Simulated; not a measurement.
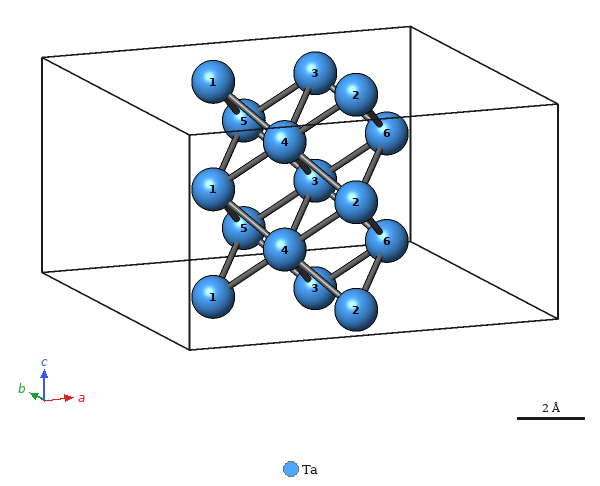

**Figure 1.** The starting structure (ball-and-stick view of the 2 repeat of the cell, with the vacuum cut short, seen slightly off an axis; atoms are numbered from 1 in the order of the input). An atom can appear more than once, as a periodic image.

**Ta: geometry relaxation (part 1 of 2)**

- system: Ta (6 atoms in the cell)
- method: DFT, PBE, plane waves, PAW, no spin polarisation

The structure derives from an entry of the Crystallography Open Database. Figures and captions count atoms from 1; the log counts them from 0 in places.

## The input
```yaml
crystal:
  lattice:
    - [14.0, 0.0, 0.0]
    - [0.0, 14.3, 0.0]
    - [0.0, 0.0, 3.3187896401]
  atoms:
    - { symbol: Ta, position: [0.3222076979, 0.5580207979, 0.0] }
    - { symbol: Ta, position: [0.5592641007, 0.3259376063, 0.0] }
    - { symbol: Ta, position: [0.5592641007, 0.5580207979, 0.0] }
    - { symbol: Ta, position: [0.4407358993, 0.4419792021, 0.5] }
    - { symbol: Ta, position: [0.4407358993, 0.6740623937, 0.5] }
    - { symbol: Ta, position: [0.6777923021, 0.4419792021, 0.5] }
basis:
  ecutwfc: 420
kpoints:
  mp_grid: { grid: [1, 1, 8] }
hamiltonian:
  xc: pbe
scf:
  occupations: { method: gaussian, width: 0.05 }
  algorithm: density_mixing
output:
  forces: true
  eigenvalues: true
  stress: true
relax:
  adjacent_minimum: "off"
  f_tol: 0.02
  max_steps: 45
  cell: { fix: [a, b, alpha, beta, gamma], stress_tol: 0.03 }
```

Launch command:
```bash
dft run input.yaml --threads 4 --pin off --max-ram 11264MiB --backend cpu --events-out ev --progress --plain --runs-dir out
```

## What the program printed
```
The last accepted step is kept in [file] (removed where the run ends without a failure and the disk answers)
Engine: dft, aarch64-unknown-linux-gnu
Pseudopotentials: kind: paw
Pseudopotential: Ta, paw, valence charge 13, recommended cutoff 420 eV (normal), Ta.paw
Functional definition: PBE
  parameter kappa = 0.804
  parameter beta = 0.06672455060314922
  exchange = pbe_x(kappa = kappa, mu = beta*pi^2/3)
  correlation = pbe_c(beta = beta)
Crystal: 6 atoms, lattice volume = 664.422 Å³
Basis set: ecut = 420 eV, 13051 PW (Γ), exchange–correlation on 192×192×48 points (8 copies of the dense FFT grid, shifted against one another)
Bands: 47, of which v1, the nominal top of the filled ones, is band 39 counted from 1 (38 counted from 0)
Symmetry: 4 space group operations
Space group: P21/m (ITA 11), of the structure as read, at distance tolerance 8.7e-5 Å
k-points: 5 of 8
Non-local potential: Ta, projectors of the file, l = 0: 3, l = 1: 2, l = 2: 2, l = 3: 1
PAW form: soft (Blöchl's): semilocal exchange-correlation on the pseudo side does not see the compensation charge
PAW one-centre angular grid: Ta, 590 points (default); XC on 64 Gauss nodes
Initial density: superposition of atomic densities (neutral atoms: chi_scale 0, normalization atom), corrected by the library's trained network
Initial wavefunctions: pseudopotential atomic-orbital guess
Functional: x = pbe(κ = 0.804, μ = 0.2195149727645171), c = pbe(β = 0.06672455060314922)
SCF iter   1: F=—  HF=-59581.574522 eV  |F-HF|=—  |Δ(HF+E_count)|=         —  Δρ=3.93e-3  dr2=2.58e-1  ethr=1.77e-3  ⟨swp⟩=11.4  Hψ=1070  notcnv=0
preconditioner: auto → LDOS  [metal: Δε(μ)=0.033 eV  Ē_g=2.751 eV  σ=0.050 eV  W_gap=0.36  n_scr=62 (ndim 8)  ℏωp=7.9 eV  f_vac=0.663  D(μ)=10.55/eV (n_scr^D=44)  β→1.0]
SCF iter   2: F=—  HF=-59581.597941 eV  |F-HF|=—  |Δ(HF+E_count)|=   2.34e-2  Δρ=3.98e-3  dr2=5.94e-1  ethr=3.30e-4  ⟨swp⟩=4.2  Hψ=467  notcnv=0  defer=12  recentre
SCF iter   3: F=—  HF=-59581.560322 eV  |F-HF|=—  |Δ(HF+E_count)|=   3.76e-2  Δρ=1.77e-3  dr2=7.73e-2  ethr=3.30e-4  ⟨swp⟩=3.4  Hψ=354  notcnv=0  defer=12
SCF iter   4: F=—  HF=-59581.556412 eV  |F-HF|=—  |Δ(HF+E_count)|=   3.91e-3  Δρ=3.59e-4  dr2=1.43e-3  ethr=9.91e-5  ⟨swp⟩=2.4  Hψ=320  notcnv=0  defer=12
SCF iter   5: F=—  HF=-59581.556797 eV  |F-HF|=—  |Δ(HF+E_count)|=   3.85e-4  Δρ=1.49e-4  dr2=3.64e-4  ethr=1.84e-6  ⟨swp⟩=3.0  Hψ=431  notcnv=0  defer=12
SCF iter   6: F=—  HF=-59581.556886 eV  |F-HF|=—  |Δ(HF+E_count)|=   8.91e-5  Δρ=5.93e-5  dr2=6.21e-5  ethr=4.67e-7  ⟨swp⟩=2.0  Hψ=298  notcnv=0  defer=12
SCF iter   7: F=—  HF=-59581.557208 eV  |F-HF|=—  |Δ(HF+E_count)|=   3.22e-4  Δρ=1.73e-5  dr2=4.80e-6  ethr=7.97e-8  ⟨swp⟩=2.0  Hψ=310  notcnv=0  defer=12
SCF iter   8: F=—  HF=-59581.557211 eV  |F-HF|=—  |Δ(HF+E_count)|=   2.37e-6  Δρ=5.54e-6  dr2=4.14e-7  ethr=6.16e-9  ⟨swp⟩=2.0  Hψ=297  notcnv=0  defer=12
SCF iter   9: F=-59581.557211 eV  HF=-59581.557211 eV  |F-HF|=4.73e-10  |Δ(HF+E_count)|=   3.78e-7  Δρ=1.65e-6  dr2=4.88e-8  ethr=1.28e-10  ⟨swp⟩=18.4  Hψ=1268  notcnv=0
SCF 1 converged in 9 iterations: F = -59581.557211 eV  dr2 = 4.88e-8
  greatest PAW one-centre occupation: 0.999 electrons in one spin orbital (limit 2), on the Ta atom at site 5 (counted from 0), in its partial waves of l = 0
relax step   1: F+E_penalty+E_count = -59581.55721116 eV  Δ(F+E_penalty+E_count) = +0.000e0 eV  max|allowed force component| = 2.683e0 eV/Å  Δτ_max = 0.0000 Å  P = -3.958 GPa  Ω = 664.422 Å³  fix = [a, b, alpha, beta, gamma]  reactions: a -3.161, b -3.161 GPa; gamma +0.036 GPa/rad  (9 SCF iters, dr2 threshold 1.00e-7 eV, accepted)
Crystal: 6 atoms, lattice volume = 648.271 Å³
Basis set: ecut = 420 eV, 12699 PW (Γ), exchange–correlation on 192×192×48 points (8 copies of the dense FFT grid, shifted against one another)
Initial density: handed on by an earlier stage of this run
Initial wavefunctions: those handed on with the density
SCF iter   1: F=—  HF=-59583.628766 eV  |F-HF|=—  |Δ(HF+E_count)|=         —  Δρ=1.19e-2  dr2=2.47e0  ethr=3.10e-3  ⟨swp⟩=10.8  Hψ=1192  notcnv=0
preconditioner: auto → LDOS  [insulator: Δε(μ)=0.077 eV  Ē_g=3.374 eV  σ=0.050 eV  W_gap=0.61  n_scr=60 (ndim 8)  ℏωp=8.0 eV  f_vac=0.694  D(μ)=10.27/eV (n_scr^D=44)  ε∞_Penn≈6.6  β→1.0]
SCF iter   2: F=—  HF=-59583.585722 eV  |F-HF|=—  |Δ(HF+E_count)|=   4.30e-2  Δρ=9.77e-3  dr2=2.44e0  ethr=3.10e-3  ⟨swp⟩=4.6  Hψ=570  notcnv=0  defer=12
SCF iter   3: F=—  HF=-59583.189535 eV  |F-HF|=—  |Δ(HF+E_count)|=   3.96e-1  Δρ=1.66e-3  dr2=2.61e-2  ethr=3.10e-3  ⟨swp⟩=3.8  Hψ=351  notcnv=0  defer=12
SCF iter   4: F=—  HF=-59583.194548 eV  |F-HF|=—  |Δ(HF+E_count)|=   5.01e-3  Δρ=7.81e-4  dr2=5.92e-3  ethr=3.35e-5  ⟨swp⟩=3.2  Hψ=539  notcnv=0  defer=14
SCF iter   5: F=—  HF=-59583.195745 eV  |F-HF|=—  |Δ(HF+E_count)|=   1.20e-3  Δρ=4.01e-4  dr2=3.71e-3  ethr=7.59e-6  ⟨swp⟩=2.2  Hψ=297  notcnv=0  defer=14
SCF iter   6: F=—  HF=-59583.195966 eV  |F-HF|=—  |Δ(HF+E_count)|=   2.21e-4  Δρ=2.55e-4  dr2=1.12e-3  ethr=4.76e-6  ⟨swp⟩=1.4  Hψ=225  notcnv=0  defer=14
SCF iter   7: F=—  HF=-59583.196084 eV  |F-HF|=—  |Δ(HF+E_count)|=   1.17e-4  Δρ=9.17e-5  dr2=1.10e-4  ethr=1.43e-6  ⟨swp⟩=2.2  Hψ=278  notcnv=0  defer=14
SCF iter   8: F=—  HF=-59583.196418 eV  |F-HF|=—  |Δ(HF+E_count)|=   3.35e-4  Δρ=3.20e-5  dr2=8.14e-6  ethr=1.41e-7  ⟨swp⟩=2.2  Hψ=313  notcnv=0  defer=14
SCF iter   9: F=—  HF=-59583.196425 eV  |F-HF|=—  |Δ(HF+E_count)|=   7.13e-6  Δρ=1.12e-5  dr2=6.24e-7  ethr=1.04e-8  ⟨swp⟩=2.2  Hψ=298  notcnv=0  defer=14
SCF iter  10: F=-59583.196427 eV  HF=-59583.196427 eV  |F-HF|=1.83e-7  |Δ(HF+E_count)|=   1.74e-6  Δρ=3.57e-6  dr2=8.74e-8  ethr=7.69e-10  ⟨swp⟩=18.0  Hψ=1287  notcnv=0
the search or the solves at the SCF's close seem to have found levels that the self-consistency loop had missed (the run counts 1). By its estimate they hold under 1e-12 electrons; where the run keeps them, the occupations were computed again with them
SCF 2 converged in 10 iterations: F = -59583.196427 eV  dr2 = 8.74e-8
  greatest PAW one-centre occupation: 1.000 electrons in one spin orbital (limit 2), on the Ta atom at site 5 (counted from 0), in its partial waves of l = 0
relax step   2: F+E_penalty+E_count = -59583.19642726 eV  Δ(F+E_penalty+E_count) = -1.639e0 eV  max|allowed force component| = 2.533e-1 eV/Å  Δτ_max = 0.1948 Å  P = -0.361 GPa  Ω = 648.271 Å³  energy of the carried Pulay correction = +8.026e-4 eV  fix = [a, b, alpha, beta, gamma]  reactions: a +0.112, b +0.112 GPa; gamma -0.264 GPa/rad  (10 SCF iters, dr2 threshold 6.00e-7 eV, accepted)
Crystal: 6 atoms, lattice volume = 616.259 Å³
Basis set: ecut = 420 eV, 11999 PW (Γ), exchange–correlation on 192×192×48 points (8 copies of the dense FFT grid, shifted against one another)
iter 1 solved again at ethr=2.94e-4 eV; its pass at ethr=3.10e-3 eV (dr2=2.30e-1 eV) is discarded
SCF iter   1: F=—  HF=-59583.416656 eV  |F-HF|=—  |Δ(HF+E_count)|=         —  Δρ=5.21e-3  dr2=2.28e-1  ethr=2.94e-4  ⟨swp⟩=2.4  Hψ=1481  notcnv=0
preconditioner: auto → LDOS  [metal: Δε(μ)=0.044 eV  Ē_g=3.210 eV  σ=0.050 eV  W_gap=0.47  n_scr=60 (ndim 8)  ℏωp=8.2 eV  f_vac=0.682  D(μ)=10.16/eV (n_scr^D=44)  β→1.0]
SCF iter   2: F=—  HF=-59583.401291 eV  |F-HF|=—  |Δ(HF+E_count)|=   1.54e-2  Δρ=2.95e-3  dr2=1.86e-1  ethr=2.92e-4  ⟨swp⟩=3.6  Hψ=532  notcnv=0  defer=4
SCF iter   3: F=—  HF=-59583.374523 eV  |F-HF|=—  |Δ(HF+E_count)|=   2.68e-2  Δρ=8.44e-4  dr2=1.01e-2  ethr=2.38e-4  ⟨swp⟩=3.4  Hψ=440  notcnv=0  defer=4
SCF iter   4: F=—  HF=-59583.373746 eV  |F-HF|=—  |Δ(HF+E_count)|=   7.78e-4  Δρ=3.03e-4  dr2=2.97e-3  ethr=1.29e-5  ⟨swp⟩=3.0  Hψ=455  notcnv=0  defer=5
SCF iter   5: F=—  HF=-59583.373647 eV  |F-HF|=—  |Δ(HF+E_count)|=   9.88e-5  Δρ=1.38e-4  dr2=2.05e-4  ethr=3.80e-6  ⟨swp⟩=2.0  Hψ=285  notcnv=0  defer=5
SCF iter   6: F=—  HF=-59583.374019 eV  |F-HF|=—  |Δ(HF+E_count)|=   3.72e-4  Δρ=4.33e-5  dr2=4.78e-5  ethr=2.62e-7  ⟨swp⟩=2.4  Hψ=345  notcnv=0  defer=5
SCF iter   7: F=—  HF=-59583.374026 eV  |F-HF|=—  |Δ(HF+E_count)|=   7.80e-6  Δρ=1.45e-5  dr2=2.75e-6  ethr=6.13e-8  ⟨swp⟩=2.0  Hψ=291  notcnv=0  defer=5
SCF iter   8: F=-59583.374029 eV  HF=-59583.374029 eV  |F-HF|=1.02e-8  |Δ(HF+E_count)|=   2.30e-6  Δρ=5.24e-6  dr2=3.58e-7  ethr=7.69e-10  ⟨swp⟩=14.0  Hψ=1226  notcnv=0
SCF 3 converged in 8 iterations: F = -59583.374029 eV  dr2 = 3.58e-7
  greatest PAW one-centre occupation: 1.000 electrons in one spin orbital (limit 2), on the Ta atom at site 4 (counted from 0), in its partial waves of l = 0
relax step   3: F+E_penalty+E_count = -59583.37402861 eV  Δ(F+E_penalty+E_count) = -1.776e-1 eV  max|allowed force component| = 1.813e-1 eV/Å  Δτ_max = 0.0688 Å  P = -0.210 GPa  Ω = 616.259 Å³  energy of the carried Pulay correction = +2.453e-3 eV  fix = [a, b, alpha, beta, gamma]  reactions: a -0.241, b -0.242 GPa; gamma -0.006 GPa/rad  (8 SCF iters, dr2 threshold 6.00e-7 eV, accepted)
Crystal: 6 atoms, lattice volume = 617.423 Å³
Basis set: ecut = 420 eV, 12023 PW (Γ), exchange–correlation on 192×192×48 points (8 copies of the dense FFT grid, shifted against one another)
iter 1 solved again at ethr=3.03e-5 eV; its pass at ethr=3.10e-3 eV (dr2=2.36e-2 eV) is discarded
SCF iter   1: F=—  HF=-59583.380031 eV  |F-HF|=—  |Δ(HF+E_count)|=         —  Δρ=9.63e-4  dr2=2.40e-2  ethr=3.03e-5  ⟨swp⟩=2.0  Hψ=1007  notcnv=0
preconditioner: auto → LDOS  [metal: Δε(μ)=0.011 eV  Ē_g=3.259 eV  σ=0.050 eV  W_gap=0.13  n_scr=60 (ndim 8)  ℏωp=8.2 eV  f_vac=0.686  D(μ)=11.20/eV (n_scr^D=48)  β→1.0]
SCF iter   2: F=—  HF=-59583.379950 eV  |F-HF|=—  |Δ(HF+E_count)|=   8.09e-5  Δρ=8.96e-4  dr2=2.44e-2  ethr=3.03e-5  ⟨swp⟩=2.8  Hψ=436  notcnv=0
SCF iter   3: F=—  HF=-59583.377129 eV  |F-HF|=—  |Δ(HF+E_count)|=   2.82e-3  Δρ=1.70e-4  dr2=2.20e-4  ethr=3.03e-5  ⟨swp⟩=2.0  Hψ=317  notcnv=0
SCF iter   4: F=—  HF=-59583.377529 eV  |F-HF|=—  |Δ(HF+E_count)|=   4.01e-4  Δρ=5.47e-5  dr2=2.57e-5  ethr=2.82e-7  ⟨swp⟩=3.0  Hψ=429  notcnv=0
SCF iter   5: F=—  HF=-59583.377543 eV  |F-HF|=—  |Δ(HF+E_count)|=   1.41e-5  Δρ=2.64e-5  dr2=1.14e-5  ethr=3.30e-8  ⟨swp⟩=3.2  Hψ=471  notcnv=0
SCF iter   6: F=—  HF=-59583.377546 eV  |F-HF|=—  |Δ(HF+E_count)|=   3.02e-6  Δρ=9.84e-6  dr2=8.86e-7  ethr=1.47e-8  ⟨swp⟩=2.0  Hψ=307  notcnv=0
SCF iter   7: F=-59583.377547 eV  HF=-59583.377547 eV  |F-HF|=1.22e-7  |Δ(HF+E_count)|=   7.50e-7  Δρ=3.58e-6  dr2=2.92e-7  ethr=7.69e-10  ⟨swp⟩=10.0  Hψ=1103  notcnv=0
SCF 4 converged in 7 iterations: F = -59583.377547 eV  dr2 = 2.92e-7
relax step   4: F+E_penalty+E_count = -59583.37754709 eV  Δ(F+E_penalty+E_count) = -3.518e-3 eV  max|allowed force component| = 6.846e-2 eV/Å  Δτ_max = 0.0158 Å  P = +0.055 GPa  Ω = 617.423 Å³  energy of the carried Pulay correction = +2.392e-3 eV  fix = [a, b, alpha, beta, gamma]  reactions: a +0.093, b +0.093 GPa; gamma +0.006 GPa/rad  (7 SCF iters, dr2 threshold 6.00e-7 eV, accepted)
Crystal: 6 atoms, lattice volume = 616.022 Å³
Basis set: ecut = 420 eV, 11995 PW (Γ), exchange–correlation on 192×192×48 points (8 copies of the dense FFT grid, shifted against one another)
iter 1 solved again at ethr=2.04e-6 eV; its pass at ethr=3.10e-3 eV (dr2=1.59e-3 eV) is discarded
SCF iter   1: F=—  HF=-59583.378254 eV  |F-HF|=—  |Δ(HF+E_count)|=         —  Δρ=3.16e-4  dr2=1.69e-3  ethr=2.04e-6  ⟨swp⟩=2.6  Hψ=1109  notcnv=0
preconditioner: auto → LDOS  [metal: Δε(μ)=0.023 eV  Ē_g=3.238 eV  σ=0.050 eV  W_gap=0.26  n_scr=60 (ndim 8)  ℏωp=8.2 eV  f_vac=0.685  D(μ)=10.79/eV (n_scr^D=46)  β→1.0]
SCF iter   2: F=—  HF=-59583.378207 eV  |F-HF|=—  |Δ(HF+E_count)|=   4.67e-5  Δρ=2.34e-4  dr2=1.73e-3  ethr=2.04e-6  ⟨swp⟩=2.0  Hψ=370  notcnv=0
SCF iter   3: F=—  HF=-59583.378038 eV  |F-HF|=—  |Δ(HF+E_count)|=   1.70e-4  Δρ=5.72e-5  dr2=7.09e-5  ethr=2.04e-6  ⟨swp⟩=2.0  Hψ=310  notcnv=0
SCF iter   4: F=—  HF=-59583.378354 eV  |F-HF|=—  |Δ(HF+E_count)|=   3.16e-4  Δρ=1.66e-5  dr2=2.24e-6  ethr=9.09e-8  ⟨swp⟩=3.0  Hψ=372  notcnv=0
SCF iter   5: F=—  HF=-59583.378356 eV  |F-HF|=—  |Δ(HF+E_count)|=   2.00e-6  Δρ=8.69e-6  dr2=1.35e-6  ethr=3.76e-10  ⟨swp⟩=11.0  Hψ=1212  notcnv=0
SCF iter   6: F=-59583.378356 eV  HF=-59583.378356 eV  |F-HF|=4.50e-8  |Δ(HF+E_count)|=   1.85e-7  Δρ=2.76e-6  dr2=7.58e-8  ethr=3.76e-10  ⟨swp⟩=4.2  Hψ=977  notcnv=0
SCF 5 converged in 6 iterations: F = -59583.378356 eV  dr2 = 7.58e-8
relax step   5: F+E_penalty+E_count = -59583.37835631 eV  Δ(F+E_penalty+E_count) = -8.092e-4 eV  max|allowed force component| = 6.169e-3 eV/Å  Δτ_max = 0.0058 Å  P = +0.025 GPa  Ω = 616.022 Å³  energy of the carried Pulay correction = +2.466e-3 eV  fix = [a, b, alpha, beta, gamma]  reactions: a +0.011, b +0.009 GPa; gamma +0.002 GPa/rad  (6 SCF iters, dr2 threshold 2.93e-7 eV, accepted)
Crystal: 6 atoms, lattice volume = 616.506 Å³
iter 1 solved again at ethr=5.80e-8 eV; its pass at ethr=3.10e-3 eV (dr2=4.52e-5 eV) is discarded
SCF iter   1: F=—  HF=-59583.378116 eV  |F-HF|=—  |Δ(HF+E_count)|=         —  Δρ=4.54e-5  dr2=4.41e-5  ethr=5.80e-8  ⟨swp⟩=3.0  Hψ=1206  notcnv=0
preconditioner: auto → LDOS  [metal: Δε(μ)=0.022 eV  Ē_g=3.238 eV  σ=0.050 eV  W_gap=0.25  n_scr=60 (ndim 8)  ℏωp=8.2 eV  f_vac=0.686  D(μ)=10.82/eV (n_scr^D=46)  β→1.0]
SCF iter   2: F=—  HF=-59583.378121 eV  |F-HF|=—  |Δ(HF+E_count)|=   4.74e-6  Δρ=2.15e-5  dr2=4.70e-6  ethr=5.65e-8  ⟨swp⟩=2.0  Hψ=304  notcnv=0
SCF iter   3: F=—  HF=-59583.378418 eV  |F-HF|=—  |Δ(HF+E_count)|=   2.97e-4  Δρ=1.22e-5  dr2=6.73e-6  ethr=6.02e-9  ⟨swp⟩=2.8  Hψ=480  notcnv=0
SCF iter   4: F=—  HF=-59583.378418 eV  |F-HF|=—  |Δ(HF+E_count)|=   4.44e-7  Δρ=4.12e-6  dr2=4.46e-7  ethr=6.02e-9  ⟨swp⟩=2.0  Hψ=307  notcnv=0
SCF iter   5: F=—  HF=-59583.378418 eV  |F-HF|=—  |Δ(HF+E_count)|=   1.38e-7  Δρ=1.75e-6  dr2=7.78e-8  ethr=5.72e-10  ⟨swp⟩=2.0  Hψ=284  notcnv=0
SCF iter   6: F=-59583.378418 eV  HF=-59583.378418 eV  |F-HF|=6.26e-10  |Δ(HF+E_count)|=   7.60e-9  Δρ=5.76e-7  dr2=3.93e-9  ethr=1.01e-11  ⟨swp⟩=5.4  Hψ=1044  notcnv=0
SCF 6 converged in 6 iterations: F = -59583.378418 eV  dr2 = 3.93e-9
relax step   6: F+E_penalty+E_count = -59583.37841783 eV  Δ(F+E_penalty+E_count) = -6.153e-5 eV  max|allowed force component| = 2.378e-3 eV/Å  Δτ_max = 0.0005 Å  P = +0.004 GPa  Ω = 616.506 Å³  energy of the carried Pulay correction = +2.440e-3 eV  fix = [a, b, alpha, beta, gamma]  reactions: a +0.003, b +0.004 GPa; gamma +0.000 GPa/rad  (6 SCF iters, dr2 threshold 7.87e-9 eV, accepted)
Initial wavefunctions: pseudopotential atomic-orbital guess (no wavefunctions were taken with the density)
iter 1 solved again at ethr=2.96e-6 eV; its pass at ethr=3.10e-3 eV (dr2=2.31e-3 eV) is discarded
SCF iter   1: F=—  HF=-59583.376528 eV  |F-HF|=—  |Δ(HF+E_count)|=         —  Δρ=4.33e-5  dr2=1.24e-6  ethr=2.96e-6  ⟨swp⟩=3.6  Hψ=1735  notcnv=0
eigensolver tolerance schedule: the retry pair's looser diagonalisation over-reported the residual by 1860.84 of it (diagonalisation noise at an unbounded share of the residual, at the tolerance the schedule requests for it); recorded, not acted on — ethr = c·dr2/N_el stays at c = 1.0e-1
preconditioner: auto → LDOS  [metal: Δε(μ)=0.022 eV  Ē_g=3.239 eV  σ=0.050 eV  W_gap=0.24  n_scr=60 (ndim 8)  ℏωp=8.2 eV  f_vac=0.686  D(μ)=10.84/eV (n_scr^D=46)  β→1.0]
SCF iter   2: F=—  HF=-59583.376844 eV  |F-HF|=—  |Δ(HF+E_count)|=   3.17e-4  Δρ=4.77e-6  dr2=1.62e-7  ethr=1.59e-9  ⟨swp⟩=3.6  Hψ=633  notcnv=0
SCF iter   3: F=—  HF=-59583.376844 eV  |F-HF|=—  |Δ(HF+E_count)|=   2.61e-9  Δρ=2.43e-6  dr2=1.57e-7  ethr=2.08e-10  ⟨swp⟩=2.4  Hψ=438  notcnv=0
SCF iter   4: F=—  HF=-59583.376844 eV  |F-HF|=—  |Δ(HF+E_count)|=   1.81e-8  Δρ=9.66e-7  dr2=1.26e-8  ethr=2.02e-10  ⟨swp⟩=2.2  Hψ=316  notcnv=0
SCF iter   5: F=—  HF=-59583.376844 eV  |F-HF|=—  |Δ(HF+E_count)|=   3.20e-9  Δρ=2.25e-7  dr2=1.34e-9  ethr=1.61e-11  ⟨swp⟩=2.4  Hψ=414  notcnv=0
SCF iter   6: F=—  HF=-59583.376844 eV  |F-HF|=—  |Δ(HF+E_count)|=  1.38e-10  Δρ=5.99e-8  dr2=6.04e-11  ethr=1.72e-12  ⟨swp⟩=2.0  Hψ=322  notcnv=0
SCF iter   7: F=—  HF=-59583.376844 eV  |F-HF|=—  |Δ(HF+E_count)|=  2.18e-11  Δρ=2.66e-8  dr2=2.27e-11  ethr=1.00e-12  ⟨swp⟩=10.8  Hψ=1361  notcnv=0
SCF iter   8: F=-59583.376844 eV  HF=-59583.376844 eV  |F-HF|=3.64e-11  |Δ(HF+E_count)|=  9.46e-11  Δρ=1.04e-8  dr2=1.67e-12  ethr=1.00e-12  ⟨swp⟩=7.2  Hψ=1058  notcnv=0
SCF 7 converged in 8 iterations: F = -59583.376844 eV  dr2 = 1.67e-12
relax step   7: F+E_penalty+E_count = -59583.37684427 eV  Δ(F+E_penalty+E_count) = +1.574e-3 eV  max|allowed force component| = 2.331e-3 eV/Å  Δτ_max = 0.0000 Å  P = +0.001 GPa  Ω = 616.506 Å³  fix = [a, b, alpha, beta, gamma]  reactions: a +0.002, b +0.003 GPa; gamma +0.000 GPa/rad  stress off target by 1.32e-3 GPa on what of the cell is left free  SCF on the basis re-selected at this cell (its energy is not comparable with the rows above)  (8 SCF iters)
```

The run behind this (6 atoms in its input) took 28 s (wall time) on 4 threads of Arm Neoverse V1, with a peak memory of 1 GiB. The host was shared, so the time is rough. The program was a development build.
